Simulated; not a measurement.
# C3H6FNSi: single points with varied inputs, part 2 of 2

Gaussian basis; the settings change from run to run. Earlier steps stand in the parts before.

### Step 7. PBE0-DH/def2-TZVPD

Set apart from the defaults: high accuracy.

The input, in.yaml:

```yaml
crystal:
  periodic: [false, false, false]
  atoms:
    - {symbol: C, position_ang: [-1.250998, -0.573096, 0.939219]}
    - {symbol: Si, position_ang: [-0.187024, -0.005299, -0.457286]}
    - {symbol: C, position_ang: [1.617772, -0.338975, -0.267341]}
    - {symbol: F, position_ang: [-0.709470, -0.645063, -1.823579]}
    - {symbol: C, position_ang: [-0.418624, 1.830460, -0.651546]}
    - {symbol: N, position_ang: [-0.542409, 2.973248, -0.723983]}
    - {symbol: H, position_ang: [-1.158898, -1.653110, 1.078212]}
    - {symbol: H, position_ang: [-2.299991, -0.337918, 0.747933]}
    - {symbol: H, position_ang: [-0.955728, -0.081448, 1.869521]}
    - {symbol: H, position_ang: [2.173150, 0.027912, -1.132922]}
    - {symbol: H, position_ang: [1.802048, -1.411543, -0.167975]}
    - {symbol: H, position_ang: [2.007272, 0.159631, 0.623749]}
basis:
  gaussian: {orbitals: def2-TZVPD}
hamiltonian: {xc: {name: PBE0-DH}}
accuracy: high
output: {forces: true}
```

On the command line:

```bash
$ dft run in.yaml --threads 4 --pin off --events-out ev --progress --plain --max-ram 10444MiB
```

The program printed, cut to the lines that bear on the results:

```text
Functional definition: PBE0-DH
  name "PBE0-DH"
  cite "Brémond & Adamo, J. Chem. Phys. 135, 024106 (2011) doi:10.1063/1.3604569"
  cite "Perdew, Burke & Ernzerhof, Phys. Rev. Lett. 77, 3865 (1996) doi:10.1103/PhysRevLett.77.3865"
[...]
4604 factors; integrals over basis functions are off by at most 6.0e-9 eV
[...]
mean field -15282.65042847 eV, -561.6270442936 hartree, gradient 2.0e-8 eV, S^2 0.000000; 0 other end points of the search recorded, 0 dependent functions left out
10 core orbitals not correlated: weight in the atoms' cores, before any rotation towards them, 1.000 or more for the frozen orbitals, at most 0.000 for the correlated occupied ones
reference -15282.65043122 eV, -561.6270443948 hartree; 17, 17 occupied and 258, 258 virtual orbitals, 4604 factors
second order -34.83140076 eV of doubles, -0.00000000 eV of singles
[...]
Atom 2 at     1.617772    -0.338975    -0.267341 Å, force     0.019233    -0.008574    -0.002597 eV/Å
Atom 3 at    -0.709470    -0.645063    -1.823579 Å, force     0.082514     0.103140     0.215951 eV/Å
Atom 4 at    -0.418624     1.830460    -0.651546 Å, force    -0.012364     0.092112    -0.011824 eV/Å
Atom 5 at    -0.542409     2.973248    -0.723983 Å, force     0.016067    -0.148970     0.009305 eV/Å
Atom 6 at    -1.158898    -1.653110     1.078212 Å, force    -0.009202     0.105932    -0.015071 eV/Å
Atom 7 at    -2.299991    -0.337918     0.747933 Å, force     0.102917    -0.022636     0.015383 eV/Å
Atom 8 at    -0.955728    -0.081448     1.869521 Å, force    -0.026561    -0.046830    -0.091709 eV/Å
Atom 9 at     2.173150     0.027912    -1.132922 Å, force    -0.056985    -0.035772     0.082498 eV/Å
Atom 10 at     1.802048    -1.411543    -0.167975 Å, force    -0.019144     0.105135    -0.010815 eV/Å
Atom 11 at     2.007272     0.159631     0.623749 Å, force    -0.040357    -0.047764    -0.085900 eV/Å
Dipole moment:     0.245782    -0.708916     0.446693 e Å
```

It took 84 s on 4 threads of Arm Neoverse V1, shared host; peak memory 2.5 GiB.

Largest force 0.253 eV/Å, dipole 4.19 D.

### Step 8. B3LYP5/STO-3G

in.yaml, as its differences from that of step 7:

```diff
@@ -16,5 +16,4 @@
 basis:
-  gaussian: {orbitals: def2-TZVPD}
-hamiltonian: {xc: {name: PBE0-DH}}
-accuracy: high
+  gaussian: {orbitals: STO-3G}
+hamiltonian: {xc: {name: B3LYP5}}
 output: {forces: true}
```

Same command.

The program printed, cut to the lines that bear on the results:

```text
Functional definition: B3LYP5
  name "B3LYP5"
  cite "Stephens, Devlin, Chabalowski & Frisch, J. Phys. Chem. 98, 11623 (1994) doi:10.1021/j100096a001"
  cite "Becke, Phys. Rev. A 38, 3098 (1988) doi:10.1103/PhysRevA.38.3098"
  cite "Lee, Yang & Parr, Phys. Rev. B 37, 785 (1988) doi:10.1103/PhysRevB.37.785"
  cite "Vosko, Wilk & Nusair, Can. J. Phys. 58, 1200 (1980) doi:10.1139/p80-159"
[...]
529 factors; integrals over basis functions are off by at most 4.5e-5 eV
[...]
mean field -15099.89160097 eV, -554.9107812617 hartree, gradient 5.7e-5 eV, S^2 0.000000; 0 other end points of the search recorded, 0 dependent functions left out
[...]
reference -15099.89179088 eV, -554.9107882405 hartree; 27, 27 occupied and 13, 13 virtual orbitals, 529 factors
Total energy: -15099.89179088 eV, -554.9107882405 hartree
[...]
Atom 2 at     1.617772    -0.338975    -0.267341 Å, force     0.349815    -0.038930     0.280464 eV/Å
Atom 3 at    -0.709470    -0.645063    -1.823579 Å, force    -0.519703    -0.739426    -1.379305 eV/Å
Atom 4 at    -0.418624     1.830460    -0.651546 Å, force     0.774687    -6.024582     0.671818 eV/Å
Atom 5 at    -0.542409     2.973248    -0.723983 Å, force    -0.695988     6.121615    -0.466221 eV/Å
Atom 6 at    -1.158898    -1.653110     1.078212 Å, force    -0.043546    -0.169985     0.090970 eV/Å
Atom 7 at    -2.299991    -0.337918     0.747933 Å, force    -0.199933     0.010939     0.011424 eV/Å
Atom 8 at    -0.955728    -0.081448     1.869521 Å, force    -0.029758     0.016718     0.200561 eV/Å
Atom 9 at     2.173150     0.027912    -1.132922 Å, force     0.144483     0.039224    -0.133494 eV/Å
Atom 10 at     1.802048    -1.411543    -0.167975 Å, force     0.117963    -0.156824     0.022886 eV/Å
Atom 11 at     2.007272     0.159631     0.623749 Å, force     0.160764     0.032290     0.120554 eV/Å
Dipole moment:     0.152981    -0.677476     0.232154 e Å
```

Run time: 0.7 s. Hardware: 4 threads of Arm Neoverse V1, shared host.

Largest force 6.179 eV/Å, dipole 3.52 D.

### Step 9. BHLYP/def2-SVPD

Options: the search for lower states set to off.

in.yaml, as its differences from that of step 8:

```diff
@@ -16,4 +16,5 @@
 basis:
-  gaussian: {orbitals: STO-3G}
-hamiltonian: {xc: {name: B3LYP5}}
+  gaussian: {orbitals: def2-SVPD}
+hamiltonian: {xc: {name: BHLYP}}
+scf: {lower_state_search: off}
 output: {forces: true}
```

Launched as before.

The program printed, cut to the lines that bear on the results:

```text
Functional definition: BHLYP
  name "BHLYP"
  cite "Becke, J. Chem. Phys. 98, 1372 (1993) doi:10.1063/1.464304"
  cite "Becke, Phys. Rev. A 38, 3098 (1988) doi:10.1103/PhysRevA.38.3098"
  cite "Lee, Yang & Parr, Phys. Rev. B 37, 785 (1988) doi:10.1103/PhysRevB.37.785"
[...]
1729 factors; integrals over basis functions are off by at most 1.2e-3 eV
[...]
mean field -15283.97426813 eV, -561.6756945040 hartree, gradient 9.3e-6 eV, S^2 0.000000; 0 other end points of the search recorded, 0 dependent functions left out
[...]
reference -15283.97446551 eV, -561.6757017574 hartree; 27, 27 occupied and 148, 148 virtual orbitals, 1729 factors
Total energy: -15283.97446551 eV, -561.6757017574 hartree
Atom 0 at    -1.250998    -0.573096     0.939219 Å, force    -0.044902    -0.045058     0.026401 eV/Å
[...]
Atom 4 at    -0.418624     1.830460    -0.651546 Å, force    -0.113204     0.883853    -0.097888 eV/Å
Atom 5 at    -0.542409     2.973248    -0.723983 Å, force     0.078167    -0.715856     0.046891 eV/Å
Atom 6 at    -1.158898    -1.653110     1.078212 Å, force    -0.014851     0.007363     0.010684 eV/Å
Atom 7 at    -2.299991    -0.337918     0.747933 Å, force    -0.007956    -0.010011     0.014787 eV/Å
Atom 8 at    -0.955728    -0.081448     1.869521 Å, force    -0.004310    -0.005877    -0.002379 eV/Å
Atom 9 at     2.173150     0.027912    -1.132922 Å, force     0.017355    -0.007958     0.004038 eV/Å
Atom 10 at     1.802048    -1.411543    -0.167975 Å, force     0.016658     0.009944    -0.002567 eV/Å
Atom 11 at     2.007272     0.159631     0.623749 Å, force     0.002106    -0.005217    -0.005049 eV/Å
Dipole moment:     0.254406    -0.709452     0.467091 e Å
Checks for a lower state left out: stability, starts, cluster_reference, orbital_swaps, neighbouring_geometries, increment
```

Run time: 2.9 s. Hardware: 4 threads of Arm Neoverse V1, shared host.

Largest force 0.915 eV/Å, dipole 4.26 D.

### Step 10. RPA/aug-cc-pVDZ

Options: atoms shaken by 0.15 Å.

The input, in.yaml:

```yaml
crystal:
  periodic: [false, false, false]
  atoms:
    - {symbol: C, position_ang: [-1.337950, -0.482558, 1.152557]}
    - {symbol: Si, position_ang: [-0.275316, -0.034801, -0.372127]}
    - {symbol: C, position_ang: [1.614550, -0.626958, -0.341003]}
    - {symbol: F, position_ang: [-0.685474, -0.515057, -1.915690]}
    - {symbol: C, position_ang: [-0.486606, 1.930934, -0.681354]}
    - {symbol: N, position_ang: [-0.765853, 3.145481, -0.527109]}
    - {symbol: H, position_ang: [-1.186849, -1.477627, 1.039095]}
    - {symbol: H, position_ang: [-2.329702, -0.550155, 0.580477]}
    - {symbol: H, position_ang: [-0.851412, -0.185976, 1.777246]}
    - {symbol: H, position_ang: [2.010735, 0.031062, -0.972564]}
    - {symbol: H, position_ang: [1.821166, -1.532326, 0.064511]}
    - {symbol: H, position_ang: [2.306657, 0.123061, 0.930497]}
basis:
  gaussian: {orbitals: aug-cc-pVDZ}
hamiltonian: {xc: {name: HF}}
correlation: {method: rpa}
```

The command is unchanged.

The program printed:

```text
Functional definition: HF
  name "HF"
  cite "Fock, Z. Phys. 61, 126 (1930) doi:10.1007/BF01340294"
  parent pbe
  exchange = exact_x
  correlation = 0
1937 factors; integrals over basis functions are off by at most 1.1e-3 eV
mean field evaluation 1: about -15226.0112 eV, gradient 4.9e1 eV
mean field evaluation 2: about -15226.0584 eV, gradient 4.9e1 eV
mean field evaluation 4: about -15231.9005 eV, gradient 9.1e0 eV
mean field evaluation 8: about -15232.1470 eV, gradient 6.6e-1 eV
mean field evaluation 16: about -15232.1493 eV, gradient 2.0e-6 eV
mean field -15232.14926483 eV, -559.7711607608 hartree, gradient 2.0e-6 eV, S^2 0.000000; 0 other end points of the search recorded, 0 dependent functions left out; unrestricted orbitals would lower it
10 core orbitals not correlated: weight in the atoms' cores, before any rotation towards them, 1.000 or more for the frozen orbitals, at most 0.000 for the correlated occupied ones
reference -15232.14926483 eV, -559.7711607608 hartree; 17, 17 occupied and 169, 169 virtual orbitals, 1937 factors
Total energy: -15259.95372381 eV, -560.7929557819 hartree
```

Wall time 5.5 s (4 threads of Arm Neoverse V1, shared host).

### Step 11. The runs in one table

```csv
level,charge,multiplicity,geometry,functions,energy (eV),time
wB97X-V/def2-mTZVPP,0,1,shaken,162,-15294.843,6 s
wPBEh/cc-pVDZ,1,2,scaled,118,-15273.579,8.5 s
wB97/def2-TZVP,0,1,shaken,228,-15263.065,32 s
BLYP/def2-SVP,0,1,relaxed,118,-15285.340,1.1 s
r2SCAN0/cc-pVTZ,0,1,relaxed,268,-15293.215,5.5 s
PBE0-DH/def2-TZVPD,0,1,relaxed,285,-15287.004,84 s
B3LYP5/STO-3G,0,1,relaxed,40,-15099.892,0.7 s
BHLYP/def2-SVPD,0,1,relaxed,175,-15283.974,2.9 s
RPA/aug-cc-pVDZ,0,1,shaken,196,-15259.954,5.5 s
```

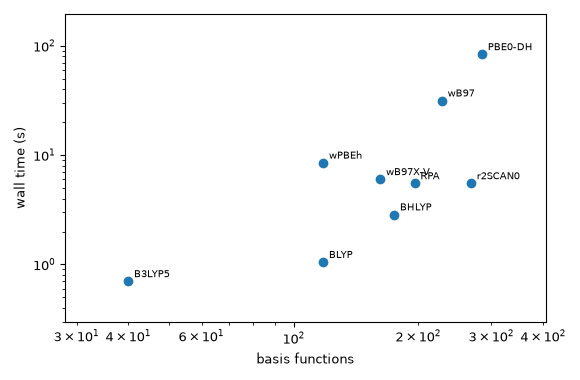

Wall time against the number of basis functions (shared host).

### Step 12. What came out

This closing draws on all 2 parts.

| quantity | value |
| --- | --- |
| runs | 9 |
| quickest | B3LYP5/STO-3G, 0.7 s |
| slowest | PBE0-DH/def2-TZVPD, 84 s |
| spread of total energies, same state and geometry | 193.3 eV |
| dipole, same state and geometry | 3.52 to 4.26 D |

In words: Run time spans a factor of 119, from B3LYP5/STO-3G to PBE0-DH/def2-TZVPD. The jobs differ in tasks and options as well as level. Total energies at one charge and spin differ by 193 eV between levels, so only differences within one level mean anything. At the PBE0-D4/def2-TZVP geometry and in the same state, runs without warnings or point charges leave forces up to 6.18 eV/Å (B3LYP5/STO-3G), against 149.8 eV/Å where the atoms were moved. At that geometry and state the dipole changes by 21 % between the lowest and highest value.
